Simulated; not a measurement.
# CsHgF3 (Pm-3m): V_F, q = 0, part 2 of 3

Aim: the structure, spin and electronic states of V_F in CsHgF3 (Pm-3m) with charge 0. The model is a cell of 40 host atoms with 1 F taken out.

Plane-wave PAW DFT, PBEsol; relaxation and single points of a defect supercell.

So far: Starting point; Geometry, PBEsol.

## Step 2: Geometry, PBEsol (continued)

Level of this step: plane-wave PAW DFT, PBEsol; relaxation of all atoms of a defect supercell.

Relaxation path:

```
step  energy less that of the first step (eV)  largest force component (eV/Å)
   1                                   0.0000                          0.8993
   2                                  -0.4309                          0.3683
   3                                  -0.4751                          0.3798
   4                                  -0.5630                          0.0687
   5                                  -0.5666                          0.0206
   6                                  -0.5692                          0.0484
   7                                  -0.5713                          0.0237
   8                                  -0.5717                          0.0517
   9                                  -0.5733                          0.0111
  10                                  -0.5733                          0.0111
  11                                  -0.5739                          0.0069
```

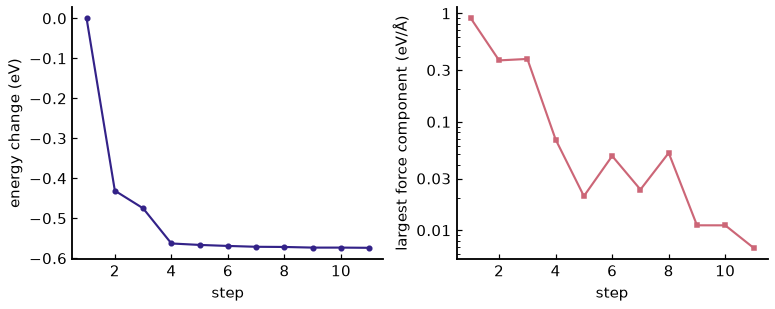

Energy and largest force along the relaxation.

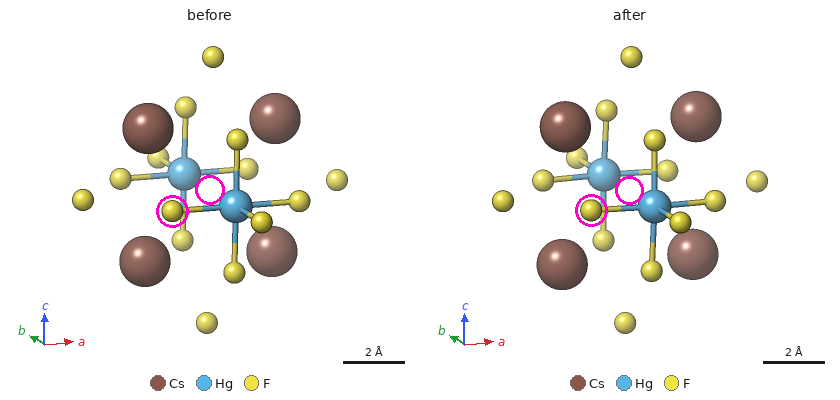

Before and after: the atoms that start within 5 Å of the centre. F3, which moves most, is ringed if it is among them. A ring with no atom in it marks the empty centre.

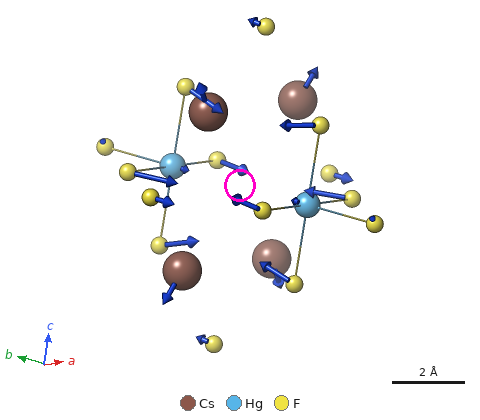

Displacements in the relaxation from the typed sites near the centre, exaggerated, the mean shift taken out; the longest in the cell stands for 0.19 Å. A ring marks the centre wherever it is empty.

The atoms that moved most (Å, from the sites as typed, ahead of the random displacement, the mean shift of all atoms taken out):

```
atom      dx      dy      dz  length
  F3   0.062   0.175   0.001   0.186
 F13   0.050  -0.179  -0.002   0.186
 F18   0.001  -0.168  -0.053   0.176
 F22  -0.061   0.160  -0.005   0.171
 F32  -0.048  -0.164  -0.001   0.171
  F9   0.004   0.165  -0.041   0.171
 F14   0.002  -0.152   0.053   0.161
  F4  -0.002   0.151   0.041   0.156
```

The relaxed structure:

```xyz
39
Lattice="9.1429 0.0000 0.0000 0.0000 9.1429 0.0000 0.0000 0.0000 9.1429" Properties=species:S:1:pos:R:3 pbc="T T T"
Cs    0.0164    0.0090    0.0028
Hg    2.2874    2.3311    2.2942
F     0.0633    2.4700    2.2956
F     2.2857    2.4456    0.0492
F     2.2720    0.0079    2.3083
Cs    0.0148    0.0090    4.5843
Hg    2.2877    2.3014    6.8644
F     0.0712    2.2530    6.8626
F     2.2916    2.4602    4.5389
F     2.2929   -0.0613    6.8601
Cs   -0.0640    4.5799   -0.0741
Hg    2.2874    6.8276    2.2945
F     0.0512    6.6874    2.2922
F     2.2898    6.7142    0.0612
Cs   -0.0648    4.5800    4.6615
Hg    2.2877    6.8543    6.8646
F    -0.0383    6.8916    6.8658
F     2.2883    6.6985    4.5271
F     2.2816    4.6374    6.8727
Cs    4.5600    0.0087    0.0035
Hg    6.8597    2.3074    2.2935
F     4.5123    2.4545    2.2896
F     6.8623    2.2818   -0.0697
F     6.8633    0.1205    2.2933
Cs    4.5597    0.0094    4.5842
Hg    6.8591    2.2784    6.8651
F     4.5043    2.2647    6.8668
F     6.8574    2.2795    4.6571
F     6.8498   -0.0195    6.8673
Cs    4.6397    4.5801   -0.0738
Hg    6.8598    6.8599    2.2940
F     4.5250    6.7023    2.2935
F     6.8588    6.9022    0.1119
F     6.8528    4.4871    2.2945
Cs    4.6404    4.5800    4.6615
Hg    6.8592    6.8812    6.8652
F     4.6135    6.8786    6.8644
F     6.8606    6.9029    4.4762
F     6.8625    4.6110    6.8653
```

The largest force component ends at 0.0069 eV/Å, within the tolerance of 0.02 eV/Å. The energy fell by 0.57 eV, counted from the randomly displaced start.

Neighbours of the ideal centre at the end:

```
atom  distance (Å)
 Hg2         2.240
Hg12         2.256
  F3         3.059
 F22         3.072
 F13         3.077
  F4         3.086
  F9         3.088
 F14         3.089
 F18         3.090
 F32         3.091
```

## Step 3: Single point on the relaxed structure

Defect states can disperse in a cell of this size, so the energy is taken again at a 2×2×2 shifted mesh, on the relaxed structure. This run also reports how far each state near the gap is spread, and the spin density at the nuclei.

The sampling is now a 2×2×2 shifted mesh.

q0_M1.point/input.yaml

```yaml
crystal:
  checkpoint: "../q0_M1.relax.run"
  host: checkpoint
basis:
  ecutwfc: 420
  xc_grid: 2
hamiltonian:
  xc: pbesol
kpoints:
  mp_grid: { grid: [2, 2, 2], shift: [0.5, 0.5, 0.5] }
magnetization:
  spin_polarized: true
  initial_magnetization: 1
  spin_locking: { lock_magnetization: hard }
scf:
  occupations: { method: fermi_dirac, width: 0.01 }
  max_iter: 80
output:
  forces: true
  eigenvalues: true
  charged_corrections:
    epsilon: 3.33
    static_epsilon: 15.26
    defect_position: [0.25, 0.5, 0.25]
  eigenstates: { localisation: true }
  populations: true
  efg: {}
  band_densities: [{ bands: [v1, v1] }, { bands: [c1, c1] }]
  write_density: true
  write_potential: true
  volumetric_format: npy
checkpoint:
  read: "../q0_M1.relax.run"
  write: "../q0_M1.point.run"
  compress: false
  write_wavefunctions: false
  write_every: 100000
```

On the command line:

```
$ dft run input.yaml --threads 4 --pin off --max-ram 6594MiB --backend cpu --events-out ev --progress --plain --runs-dir out
```

Numbers of over 12 decimals in the logs are rounded to 6 here.

The log of the run:

```text
[...]
crystal.checkpoint: the structure is that of <dir>, a `relax` run, at its step 11: its result, under pbesol at a charge of 0 e; 39 atoms read, 0 with a starting moment; crystal.structure_sha256 for this input is
Cs, Hg: output.efg is read without spin–orbit coupling, which moves field gradients at and beside such atoms by some per cent and up to a factor of two; PAW files take it under magnetization.noncollinear and magnetization.spin_orbit
[...]
Crystal: 39 atoms, lattice volume = 764.283 Å³
Basis set: ecut = 420 eV, 14939 PW (Γ), exchange–correlation on 128×128×128 points (8 copies of the dense FFT grid, shifted against one another)
Bands: 237, of which v1, the nominal top of the filled ones, is band 197 counted from 1 (196 counted from 0)
Symmetry: 1 space group operations
[...]
k-points: 4 of 8 (time reversal used)
[...]
Stability of the state it starts from, as read at its close in the collinear treatment: not read negative (Ritz values of 1 − χ₀K, real part plus size of imaginary part, from 1.0 to 1.2, by its mixing steps under no symmetry); [...]
Starting moments: Σ|m| = 1 μB on 39 of 39 sites; this step starts from the density that it was given
[...]
iter 1 solved again at ethr=1.31e-5 eV; its pass at ethr=3.10e-3 eV (dr2=5.17e-2 eV) is discarded
[...]
SCF iter  10: F=-172452.919687 eV  HF=-172452.919687 eV  |F-HF|=2.12e-9  |Δ(HF+E_count)|=   1.69e-8  Δρ=5.32e-7 (↑5.17e-7 ↓5.32e-7)  dr2=6.10e-9  dr2_m=1.69e-10  M=1.000 μB ∫|m|=1.029 μB  ethr=4.43e-12  ⟨swp⟩=6.5  Hψ=9108  notcnv=0
SCF 1 converged in 10 iterations: F = -172452.919687 eV  dr2 = 6.10e-9
[...]
SCF converged after 10 iterations
[...]
Magnetization: 1.0000 μB (197.0000 up, 196.0000 down)
Absolute magnetization: 1.0335 μB (∫|ρ↑−ρ↓|, with the PAW one-centre terms)
[...]
Per-site moments (μB) at R_I (Å): [(0.00183738, 1.320691), (0.024500, 0.919153), (0.00871666, 0.919253), [... 36 left out ...]
Free energy (F): -172452.919687 eV
[...]
Internal energy: -172452.919687 eV  (E = F + TS)
E sigma→0 (E₀):  -172452.919687 eV
Fermi energy:    6.847883 (↑ 7.408964, ↓ 6.068778) eV
[...]
--- Forces (eV/Å), atoms counted from 1 ---
  atom   1  Cs    -0.01717494     0.00214368     0.00125650
  atom   2  Hg    -0.00247185    -0.06164205     0.00239190
  atom   3  F      0.02616380     0.02138325    -0.00012564
  atom   4  F      0.00051040     0.02141633     0.00672669
  [... 4 atoms left out ...]
  atom   9  F     -0.00012025     0.02190755    -0.01157762
  [... 2 atoms left out ...]
  atom  12  Hg     0.00055178     0.06115356     0.00045762
  atom  13  F      0.02102266    -0.02385212     0.00010514
  atom  14  F      0.00002403    -0.01927317     0.00100192
  [... 3 atoms left out ...]
  atom  18  F      0.00007265    -0.01971924    -0.00311282
  [... 3 atoms left out ...]
  atom  22  F     -0.02660079     0.02067851     0.00052861
  [... 9 atoms left out ...]
  atom  32  F     -0.02516025    -0.02309256     0.00031803
  [... 7 atoms left out ...]
  max |Σ_I F_I| component: 4.00e-6 eV/Å
--- PAW observables at the nuclei: V_zz in 10²¹ V/m², potentials from the cell's mean, atoms counted from 1 ---
  [... 2 lines on atoms farther from the defect left out ...]
  atom   2  Hg V_zz =   +22.786745   η = 0.0748   by run symmetry: allowed
            electrostatic potential = -16787.933112 V   contact ρ = 14111145.060026 e/Å³   contact ρ_s (e/Å³): all electrons +35.171917, valence +35.207541
  atom   3  F  V_zz =   +13.537788   η = 0.0335   by run symmetry: allowed
[...]
atom   4  F  V_zz =   +13.364293   η = 0.0499   by run symmetry: allowed
[...]
atom   9  F  V_zz =   +13.362715   η = 0.0498   by run symmetry: allowed
[...]
atom  12  Hg V_zz =   +22.733351   η = 0.0153   by run symmetry: allowed
[...]
atom  13  F  V_zz =   +13.430026   η = 0.0520   by run symmetry: allowed
[...]
atom  14  F  V_zz =   +13.479939   η = 0.0379   by run symmetry: allowed
[...]
atom  18  F  V_zz =   +13.480127   η = 0.0380   by run symmetry: allowed
[...]
atom  22  F  V_zz =   +13.545298   η = 0.0333   by run symmetry: allowed
[...]
atom  32  F  V_zz =   +13.436197   η = 0.0521   by run symmetry: allowed
[...]
--- Band table (eV; the first three rows and the last of 8) ---
[...]
[... further k-points left out ...]
--- Löwdin populations: 39 sites ---
  site symbol       q [e]    m [muB]
     0     Cs      8.1983     0.0213
     1     Hg     18.6758     0.0803
     2      F      7.6688     0.0098
     3      F      7.6709     0.0082
  [... 4 atoms left out ...]
     8      F      7.6709     0.0083
  [... 2 atoms left out ...]
    11     Hg     18.6768     0.0819
    12      F      7.6702     0.0090
    13      F      7.6696     0.0092
  [... 3 atoms left out ...]
    17      F      7.6696     0.0092
  [... 3 atoms left out ...]
    21      F      7.6688     0.0098
  [... 9 atoms left out ...]
    31      F      7.6702     0.0090
  [... 7 atoms left out ...]
  spilling = 0.004650 (of n_electrons = 393.000000)
--- Band densities, each state counted as filled ---
  window                                       electrons  max residual (eV)  cut levels
  bands: [v1, v1]                    1.000000 + 1.000000             6.3e-5           0
  bands: [c1, c1]                    1.000000 + 1.000000             1.1e-4           0
```

Wall time 2.1 min (4 threads of Arm Neoverse V2, shared host); peak memory 3.7 GiB; 7.9 min of CPU time.

Under PBEsol at a 2×2×2 shifted mesh the largest force component on this structure is 0.15 eV/Å, so it isn't at rest in these settings.

From eigenstates.tsv, first k-point; energies on the run's zero. The participation number counts the atoms that a state is spread over, of 39; bands count from 0.

```
spin  band  energy (eV)  occupation  participation  largest share on  share
down   190        4.122        1.00           23.4              Hg31   0.08
down   191        4.491        1.00           14.7                F5   0.18
down   192        5.164        1.00           19.7              Hg12   0.10
down   193        5.171        1.00           21.3              Hg21   0.09
down   194        5.210        1.00           23.2               Hg7   0.07
down   195        5.250        1.00           12.8              Hg36   0.14
down   196        6.887        0.00           24.4              Hg12   0.08
down   197        8.095        0.00           16.5               Hg2   0.15
down   198        8.301        0.00           17.7              Hg12   0.13
down   199        8.457        0.00           17.3              Hg31   0.11
down   200        9.022        0.00           20.1              Hg36   0.11
  up   191        4.462        1.00           14.6                F5   0.18
  up   192        5.139        1.00           20.4              Hg31   0.10
  up   193        5.147        1.00           21.4              Hg21   0.09
  up   194        5.186        1.00           22.9               Hg7   0.07
  up   195        5.229        1.00           12.5              Hg36   0.14
  up   196        6.809        1.00           24.2              Hg12   0.08
  up   197        8.009        0.00           16.3               Hg2   0.15
  up   198        8.229        0.00           18.0              Hg12   0.12
  up   199        8.397        0.00           17.4              Hg31   0.11
  up   200        8.958        0.00           20.3              Hg36   0.11
  up   201        9.159        0.00           24.6              Hg26   0.08
```

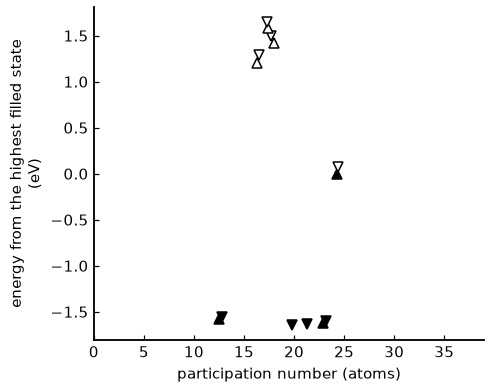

States next to the filling edge at the first k-point: energy against spread. Filled marks are occupied, open marks empty; triangles up and down are the spins.

Under PBEsol at the first k-point of a 2×2×2 shifted mesh, the highest filled state is spin up, spread over 24 of 39 atoms, and the lowest empty one, 0.08 eV above it, is spin down, spread over 24 of 39 atoms.

Valence electrons by atom (Löwdin), nearest atoms first, with the excess over far atoms of the same element, which can also hold differences between inequivalent host sites (the log counts sites from 0):

```
atom  distance from the centre (Å)  electrons  excess
 Hg2                          2.24     18.676   0.056
Hg12                          2.26     18.677   0.057
  F3                          3.06      7.669  -0.003
 F22                          3.07      7.669  -0.003
 F13                          3.08      7.670  -0.002
  F4                          3.09      7.671  -0.001
  F9                          3.09      7.671  -0.001
 F14                          3.09      7.670  -0.003
```

The atoms' spheres hold 0.39 of the 1 μB, none over 0.03 μB.

Isotropic hyperfine couplings from the contact spin densities (Fermi contact term with core polarisation, no dipolar part), the largest:

```
atom  isotope  distance from the centre (Å)  contact spin density (e/Å³)  A (MHz)
Hg12    199Hg                          2.26                         36.0   4316.6
 Hg2    199Hg                          2.24                         35.2   4219.9
Hg16    199Hg                          5.10                         33.0   3964.1
 Hg7    199Hg                          5.10                         32.8   3939.3
Hg31    199Hg                          5.11                         32.2   3864.9
Hg36    199Hg                          6.86                         31.8   3821.0
Hg21    199Hg                          5.10                         30.6   3668.6
Hg26    199Hg                          6.85                         29.9   3591.9
 F38      19F                          5.58                        0.408    254.6
 F33      19F                          5.57                        0.408    254.6
```

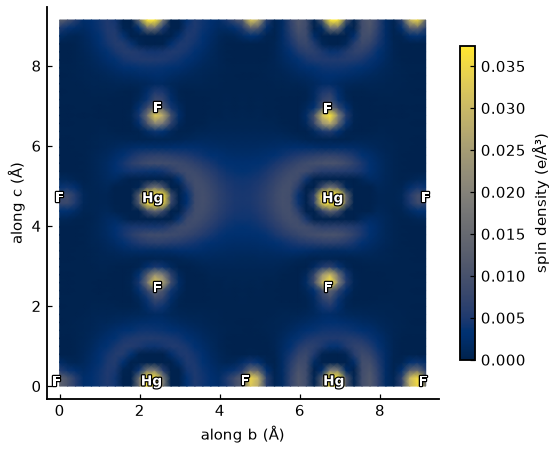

Spin density in the bc plane at fractional x = 0.250, through the centre, with atoms of Hg and F within 0.45 Å of it.

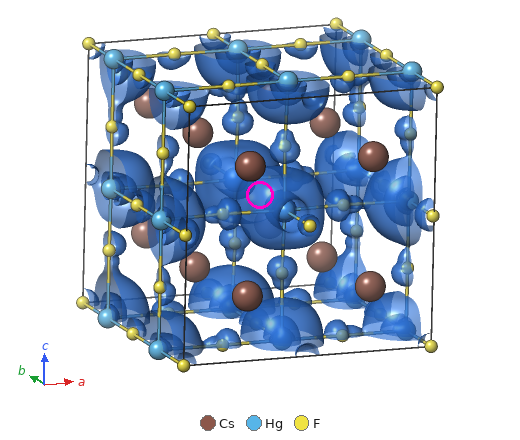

Surface of spin density = 0.0026 e/Å³, which holds about 70 % of the integral of its size. A ring marks the centre wherever it is empty.

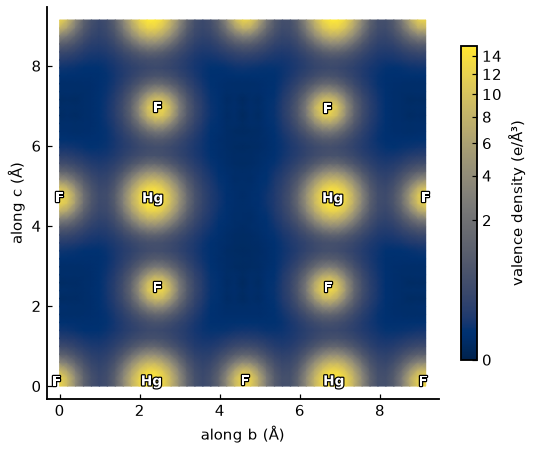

Valence density in the bc plane at fractional x = 0.250, through the centre, with atoms of Hg and F within 0.45 Å of it. It is the smooth field of the valence electrons, not physical close to the nuclei. The colour scale is stretched toward low values.

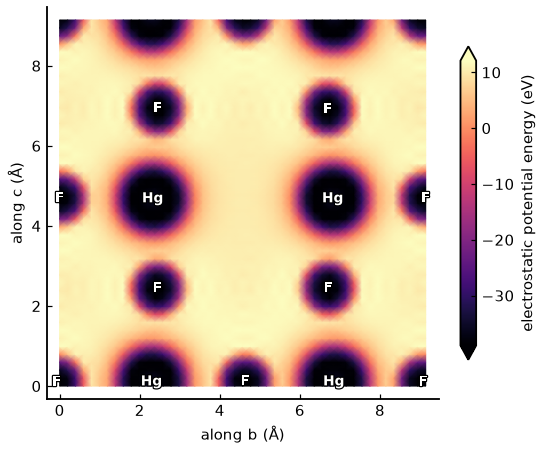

Electrostatic potential energy in the bc plane at fractional x = 0.250, through the centre, with atoms of Hg and F within 0.45 Å of it. With pseudopotentials it is smooth inside the atoms' cores, unlike the true potential.

(Continued in part 3 of 3.)

[Logs are printed without paths, hosts, clocks, repeated set-up lines and the standing remarks that a program may print on its own settings, such as how far it seeks lower states.]

[Hosts, paths, dates, database ids (printed as entryN), source tags and the programs' standing remarks are cut or masked in the printed files.]

[A defect's name tells the site on which it was built; relaxed atoms can leave that site.]

[For some hosts the program warned that the k-mesh of the response run may be too coarse for force constants and the static dielectric constant; such warnings are not shown here.]
